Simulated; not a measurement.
## Run report: PtS2, single-point calculation

- system: PtS2 (slab, 6 atoms in the cell)
- method: DFT, PBE, dispersion d3bj, plane waves, PAW, PAW set soft_1, no spin polarisation

The structure derives from an entry of the Crystallography Open Database. Some settings of this run were made unusual or wrong on purpose.

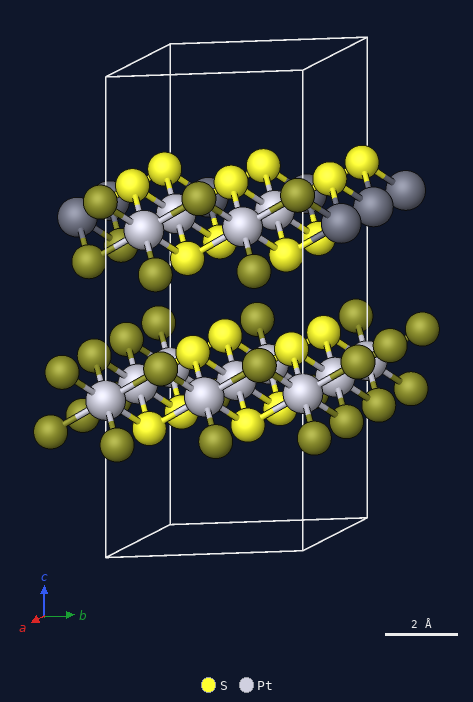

*The structure as given in the input (ball-and-stick view of the 2 × 2 repeat of the cell, with the vacuum cut short, seen slightly off an axis; neighbours outside the cell are drawn fainter). An atom can appear more than once, as a periodic image.*

Near neighbours in the periodic cell (some may lie outside the picture): S has 3 Pt at 1.91 Å; Pt has 6 S at 1.91 Å.

### Input file
```yaml
crystal:
  lattice:
    - [2.83322225, 0.0, 0.0]
    - [-1.41661112, 2.45364244, 0.0]
    - [0.0, 0.0, 17.97364924]
  atoms:
    - { symbol: S, position: [0.6666666667, 0.3333333333, 0.2002932155] }
    - { symbol: Pt, position: [0.0, 0.0, 0.2555637004] }
    - { symbol: S, position: [0.3333333333, 0.6666666667, 0.3108341854] }
    - { symbol: S, position: [0.5, 0.6666666667, 0.4648374133] }
    - { symbol: Pt, position: [-0.1666666667, 0.3333333333, 0.5201078982] }
    - { symbol: S, position: [0.1666666667, 1.0, 0.5753783832] }
basis:
  ecutwfc: 420
kpoints:
  mp_grid: { grid: [9, 9, 1] }
hamiltonian:
  xc: pbe
  pseudopotentials: { kind: paw, paw: { folder: soft_1 } }
  dispersion: d3bj
scf:
  occupations: { method: gaussian, width: 0.05 }
  max_iter: 100
output:
  forces: true
  eigenvalues: true
efield:
  axis: 3
  dipole_correction: true
  ramp_width: 0.04
```

Run on 1 thread of Arm Neoverse V2, 24 GiB of memory available, shared host.

Launched with:
```bash
dft run input.yaml --threads 1 --pin off --max-ram 3072MiB --backend cpu --events-out ev --progress --plain --runs-dir out
```

### Log
```
Engine: dft, aarch64-unknown-linux-gnu
Pseudopotentials: kind: paw
Pseudopotential: S, paw, valence charge 6, recommended cutoff 420 eV (normal), [file]
Pseudopotential: Pt, paw, valence charge 18, recommended cutoff 420 eV (normal), [file]
Functional definition: PBE
  parameter kappa = 0.804
  parameter beta = 0.06672455060314922
  exchange = pbe_x(kappa = kappa, mu = beta*pi^2/3)
  correlation = pbe_c(beta = beta)
Crystal: 6 atoms, lattice volume = 124.948 Å³
Basis set: ecut = 420 eV, 2473 PW (Γ), exchange–correlation on 40×40×250 points (8 copies of the dense FFT grid, shifted against one another)
Bands: 36, of which v1, the nominal top of the filled ones, is band 30 counted from 1 (29 counted from 0)
Symmetry: 1 space group operations
k-points: 41 of 81 (time reversal used)
Non-local potential: S, projectors of the file, l = 0: 2, l = 1: 2, l = 2: 1
Non-local potential: Pt, projectors of the file, l = 0: 3, l = 1: 2, l = 2: 2, l = 3: 1
PAW form: soft (Blöchl's): semilocal exchange-correlation on the pseudo side does not see the compensation charge
PAW one-centre angular grid: S, 110 points (default); XC on 64 Gauss nodes
PAW one-centre angular grid: Pt, 590 points (default); XC on 64 Gauss nodes
Initial density: superposition of atomic densities (neutral atoms: chi_scale 0, normalization atom)
Initial wavefunctions: pseudopotential atomic-orbital guess
Functional: x = pbe(κ = 0.804, μ = 0.2195149727645171), c = pbe(β = 0.06672455060314922)
SCF iter   1: F=—  HF=-28626.074893 eV  |F-HF|=—  |Δ(HF+E_count)|=         —  Δρ=9.69e-2  dr2=1.03e1  ethr=3.10e-3  p=0.000 e·Å  D=1.47e-6 V/Å  ΔV_dip=-0.00 eV  dr2_dipole=2.60e-7  V_vac-E_F(+/−)=4.33/4.33 eV  ⟨swp⟩=15.2  Hψ=11701  notcnv=0
efield: sawtooth ramp at fractional position 0.8678 (placed from the atoms, in the widest stretch of the axis that holds none; the zero of the levels goes with the place), width 0.0400; the density the first Hamiltonian is built on has a dipole p = 0.000 e·Å; the dipole correction subtracts the counter field D = 1.47e-6 V/Å, which shifts the + side's vacuum level by -0.00 eV against the − side's; the planar-averaged density in the ramp window peaks in size at 1.7e-5 e/Å³
preconditioner: auto → none  [insulator: Δε(μ)=0.675 eV  Ē_g=13.131 eV  σ=0.050 eV  W_gap=1.00  n_scr=12 (ndim 8)  ℏωp=22.0 eV  f_vac=0.446  D(μ)=0.00/eV (n_scr^D=0)  ε∞_Penn≈3.8]
SCF iter   2: F=—  HF=-28623.941505 eV  |F-HF|=—  |Δ(HF+E_count)|=    2.13e0  Δρ=4.69e-2  dr2=3.91e0  ethr=3.10e-3  p=-0.000 e·Å  D=-4.33e-4 V/Å  ΔV_dip=0.01 eV  dr2_dipole=8.16e-6  V_vac-E_F(+/−)=5.99/5.98 eV  ⟨swp⟩=5.1  Hψ=4826  notcnv=0  defer=73
SCF iter   3: F=—  HF=-28623.143889 eV  |F-HF|=—  |Δ(HF+E_count)|=   7.98e-1  Δρ=2.16e-2  dr2=9.19e-1  ethr=3.10e-3  p=0.001 e·Å  D=1.10e-3 V/Å  ΔV_dip=-0.02 eV  dr2_dipole=6.00e-5  V_vac-E_F(+/−)=3.91/3.93 eV  ⟨swp⟩=5.1  Hψ=4257  notcnv=0  defer=74
SCF iter   4: F=—  HF=-28623.456042 eV  |F-HF|=—  |Δ(HF+E_count)|=   3.12e-1  Δρ=1.90e-2  dr2=3.82e0  ethr=1.53e-3  p=-0.003 e·Å  D=-3.83e-3 V/Å  ΔV_dip=0.07 eV  dr2_dipole=6.56e-4  V_vac-E_F(+/−)=5.72/5.65 eV  ⟨swp⟩=5.7  Hψ=3869  notcnv=0  defer=72  recentre
SCF iter   5: F=—  HF=-28623.091589 eV  |F-HF|=—  |Δ(HF+E_count)|=   3.64e-1  Δρ=1.31e-2  dr2=4.01e-1  ethr=1.53e-3  p=0.001 e·Å  D=2.02e-3 V/Å  ΔV_dip=-0.04 eV  dr2_dipole=1.97e-4  V_vac-E_F(+/−)=4.28/4.32 eV  ⟨swp⟩=5.1  Hψ=3480  notcnv=0  defer=73
SCF iter   6: F=—  HF=-28623.063404 eV  |F-HF|=—  |Δ(HF+E_count)|=   2.82e-2  Δρ=4.46e-3  dr2=5.52e-2  ethr=6.69e-4  p=-0.003 e·Å  D=-4.56e-3 V/Å  ΔV_dip=0.08 eV  dr2_dipole=8.21e-4  V_vac-E_F(+/−)=4.62/4.54 eV  ⟨swp⟩=2.8  Hψ=1953  notcnv=0  defer=72
SCF iter   7: F=—  HF=-28623.065343 eV  |F-HF|=—  |Δ(HF+E_count)|=   1.94e-3  Δρ=1.46e-3  dr2=1.51e-2  ethr=9.20e-5  p=0.011 e·Å  D=1.53e-2 V/Å  ΔV_dip=-0.27 eV  dr2_dipole=1.09e-2  V_vac-E_F(+/−)=4.57/4.85 eV  ⟨swp⟩=4.0  Hψ=2940  notcnv=0  defer=72
SCF iter   8: F=—  HF=-28623.063794 eV  |F-HF|=—  |Δ(HF+E_count)|=   1.55e-3  Δρ=7.69e-4  dr2=3.41e-3  ethr=2.52e-5  p=0.000 e·Å  D=6.68e-4 V/Å  ΔV_dip=-0.01 eV  dr2_dipole=3.79e-5  V_vac-E_F(+/−)=4.73/4.74 eV  ⟨swp⟩=2.8  Hψ=2214  notcnv=0  defer=71
SCF iter   9: F=—  HF=-28623.063400 eV  |F-HF|=—  |Δ(HF+E_count)|=   3.94e-4  Δρ=1.82e-4  dr2=4.52e-5  ethr=5.69e-6  p=-0.000 e·Å  D=-7.30e-5 V/Å  ΔV_dip=0.00 eV  dr2_dipole=3.85e-6  V_vac-E_F(+/−)=4.70/4.70 eV  ⟨swp⟩=2.8  Hψ=2443  notcnv=0  defer=69
SCF iter  10: F=—  HF=-28623.063491 eV  |F-HF|=—  |Δ(HF+E_count)|=   9.14e-5  Δρ=1.26e-4  dr2=4.81e-5  ethr=7.53e-8  p=-0.000 e·Å  D=-2.53e-5 V/Å  ΔV_dip=0.00 eV  dr2_dipole=1.90e-10  V_vac-E_F(+/−)=4.70/4.70 eV  ⟨swp⟩=3.3  Hψ=3363  notcnv=0  defer=69
SCF iter  11: F=—  HF=-28623.063486 eV  |F-HF|=—  |Δ(HF+E_count)|=   4.99e-6  Δρ=4.96e-5  dr2=5.93e-6  ethr=7.53e-8  p=0.000 e·Å  D=1.24e-5 V/Å  ΔV_dip=-0.00 eV  dr2_dipole=1.01e-7  V_vac-E_F(+/−)=4.70/4.70 eV  ⟨swp⟩=2.6  Hψ=2176  notcnv=0  defer=69
SCF iter  12: F=—  HF=-28623.063485 eV  |F-HF|=—  |Δ(HF+E_count)|=   6.01e-7  Δρ=1.82e-5  dr2=4.30e-7  ethr=9.89e-9  p=0.000 e·Å  D=1.69e-5 V/Å  ΔV_dip=-0.00 eV  dr2_dipole=3.45e-8  V_vac-E_F(+/−)=4.70/4.70 eV  ⟨swp⟩=3.7  Hψ=3110  notcnv=0  defer=69
SCF iter  13: F=-28623.063485 eV  HF=-28623.063485 eV  |F-HF|=3.66e-8  |Δ(HF+E_count)|=   1.29e-8  Δρ=5.95e-6  dr2=4.78e-8  ethr=1.67e-10  p=-0.000 e·Å  D=-1.28e-5 V/Å  ΔV_dip=0.00 eV  dr2_dipole=1.20e-8  V_vac-E_F(+/−)=4.70/4.70 eV  ⟨swp⟩=19.4  Hψ=9973  notcnv=0
WARN: efield: at this solve's end the planar-averaged density reaches 1.95e-5 e/Å³ inside the ramp window [0.8122, 0.9635] (bound 1e-5 e/Å³), and -1.38e-5 e/Å³ on another of its planes; by the running means of the window's planes the mean density over a ramp is at most 1.69e-5 e/Å³, which is held to the bound (the quickstart, § The vacuum guard, A window that rings); the window's nearer edge stands 4.26 Å from this solve's nearest atom along the axis. Its work functions, free energy, forces, stress, dipole, levels and responses can be off, and this figure does not tell by how much. A short vacuum, a low `basis.ecutwfc` or `basis.ecutrho_ratio` and negative occupations (`scf.occupations.method`) can put density there. See the manual's quickstart, § The vacuum guard
SCF 1 converged in 13 iterations: F = -28623.063485 eV  dr2 = 4.78e-8
  greatest PAW one-centre occupation: 1.002 electrons in one spin orbital (limit 2), on the Pt atom at site 1 (counted from 0), in its partial waves of l = 1
```

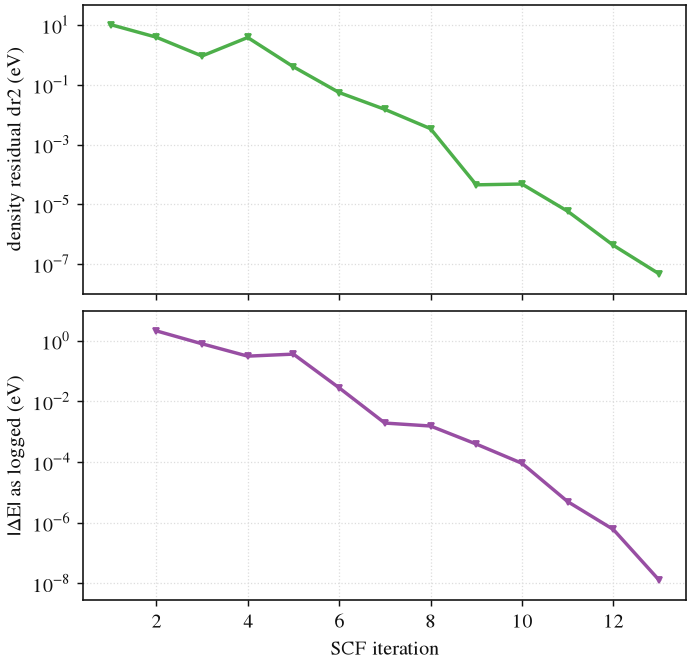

*Convergence of the self-consistent field: density residual dr2 and size of the energy change against the SCF iteration.*

The residual comes down, with one marked jump up, by a factor of about 4, at step 4.

```
SCF converged after 13 iterations
Free energy (F): -28623.063485 eV
Harris-Foulkes:  -28623.063485 eV  (|F-HF|=3.66e-8)
Internal energy: -28623.063485 eV  (E = F + TS)
E sigma→0 (E₀):  -28623.063485 eV
Fermi energy:    9.864810 eV
Dipole field:    D = 0.000174 V/Å  (p = 0.000120 e·Å, saw-weighted, corrected)
Work function:   Φ+ = 4.6964 eV   Φ− = 4.6995 eV
Levels:          The Fermi level and band energies are counted from a zero that moves with the ramp; work functions are not
Vacuum region:   at the solve's end the planar-averaged density reaches 1.95e-5 e/Å³ inside the ramp window [0.8122, 0.9635] (bound 1e-5 e/Å³), and -1.38e-5 e/Å³ on another of its planes; by the running means of the window's planes the mean density over a ramp is at most 1.69e-5 e/Å³, which is held to the bound (the quickstart, § The vacuum guard, A window that rings)
--- Per-component energies (eV) ---
  E_band       = -944.094032
  E_kinetic    = 1798.988442
  E_local      = -43449.354973  (includes V_loc(G=0)·N_el)
  E_nonlocal   = 576.350082
  E_hartree    = 20888.183979
  E_xc         = -872.759268
  E_vxc        = -942.909758  (∫ρ·V_xc dr)
  E_paw        = -21424.061683  (= ΣΔE_a)
  E_vpaw       = -703.544433  (= ΣTr[D̂ρ^β])
  E_aug_tail   = 0.002314  (compensation charges beyond the density's cutoff)
  E_efield     = 0.000000  (sawtooth field / dipole correction)
  E_vefield    = 0.000000  (∫n·V_field dr)
  E_ewald      = 13863.038152
  E_disp       = -3.450531  (pairwise vdW)
  E_smearing   = -0.000000  (= −TS)
  E_closure    = -0.000000  (closes the sum)
  Σ components = -28623.063485   (vs F -28623.063485, Δ=0.00e0)
--- Forces (eV/Å), atoms counted from 1 ---
  atom   1  S     -0.10026207     0.01958729   -27.13123525
  atom   2  Pt     0.10699890    -0.06640136     0.12272301
  atom   3  S     -0.40778582     0.02217470    25.76508865
  atom   4  S      0.40778099    -0.02217593   -25.76510387
  atom   5  Pt    -0.10698789     0.06640216    -0.12269622
  atom   6  S      0.10025546    -0.01958670    27.13123323
  max |Σ_I F_I| component: 9.55e-6 eV/Å
--- Band table (eV; the first three rows and the last of 41) ---
  k-point 0: bands = ["-93.1632", "-93.1631", "-47.8316", "-47.8316", "-47.8227", "-47.8226", "-47.7110", "-47.7109", "-13.1067", "-13.0335", "-6.5461", "-5.9909", "-4.2998", "-4.2968", "-4.2961", "-4.2939", "-3.4192", "-2.8360", "0.6262", "0.6274", "0.6282", "0.6328", "4.9985", "6.2998", "6.8451", "8.3845", "8.3935", "8.4881", "8.5123", "8.6094", "11.6127", "13.0150", "14.0999", "14.9629", "15.0698", "15.2006"]
  k-point 1: bands = ["-93.1605", "-93.1605", "-47.8823", "-47.8822", "-47.8386", "-47.8386", "-47.7031", "-47.7030", "-12.6930", "-12.6167", "-7.0386", "-6.6979", "-4.1302", "-4.0067", "-4.0037", "-3.8878", "-3.1210", "-2.5767", "0.3776", "0.4261", "0.4565", "0.4614", "5.3934", "6.7067", "6.7184", "7.7108", "8.3564", "8.6558", "8.7370", "9.2831", "11.9369", "12.8088", "13.5059", "13.9990", "14.1011", "14.2545"]
  k-point 2: bands = ["-93.1538", "-93.1538", "-48.0168", "-48.0168", "-47.8708", "-47.8708", "-47.6830", "-47.6829", "-11.5759", "-11.4924", "-7.9133", "-7.7375", "-3.9352", "-3.6473", "-3.2976", "-3.2933", "-2.3492", "-1.8465", "-0.0494", "0.1621", "0.2867", "0.2945", "5.1252", "5.9270", "6.9921", "8.0095", "8.3475", "8.6259", "8.7156", "9.5505", "10.8871", "11.3416", "13.2995", "13.4699", "14.4504", "14.8513"]
  k-point 40: bands = ["-93.1425", "-93.1424", "-48.2177", "-48.2177", "-47.9497", "-47.9497", "-47.6487", "-47.6486", "-9.8412", "-9.7831", "-7.9238", "-7.7996", "-4.4165", "-4.3306", "-2.8232", "-2.7869", "-0.8053", "-0.5500", "0.2623", "0.4271", "1.7156", "1.9963", "3.9106", "4.0858", "4.9763", "5.7315", "5.7787", "6.5837", "7.5165", "8.4584", "11.4699", "12.0590", "13.3857", "14.3222", "14.7347", "15.8911"]
```

### What the run reported

- outcome: converged
- electrons treated: 60
- free energy: −28623.0635 eV
- Fermi energy: 9.865 eV
- gap on the k-point mesh: 0.46 eV
- largest force (length of the vector): 27.131 eV/Å
- wall time: 34 s
- peak memory: 0.38 GiB

### Diagnosis

This input holds a deliberate fault: a lattice far too small (`crystal.lattice`). The atoms are squeezed together and the pressure is enormous. The run converged all the same; its numbers are those of the faulty input and shouldn't be used. The program warns: the density in the vacuum is higher than it should be, so vacuum levels may be off.
